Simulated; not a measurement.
# How the lattice of Ir takes up heat

Iridium (Ir, space group Fm3̄m, No. 225), with a = 3.830 Å. The phonons behind the curve were computed with PBEsol from force constants that density-functional perturbation theory gave on 4 × 4 × 4 wavevectors (a plane-wave cutoff of 420 eV and 20 × 20 × 20 k-points), at the computed lattice constants.

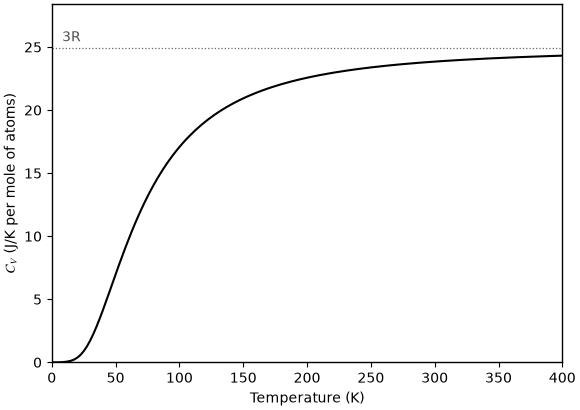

At 300 K the heat capacity is 23.8 J/K per mole of atoms, 96 % of the classical 3R = 24.9. It passes half of the classical value at 72 K. The highest phonon frequency is 204 cm⁻¹, which corresponds to 293 K: far below that temperature the stiffest modes are hardly excited. The calculation is harmonic and at constant volume, so a measured heat capacity at constant pressure lies somewhat higher at high temperature.

Cost of the run (DFPT phonons, PBEsol, Ir, 1 atom, k-mesh 20×20×20, cutoff 420 eV, q-mesh 4×4×4): 2.1 min of wall time on 4 threads of Arm Neoverse V2, shared host.
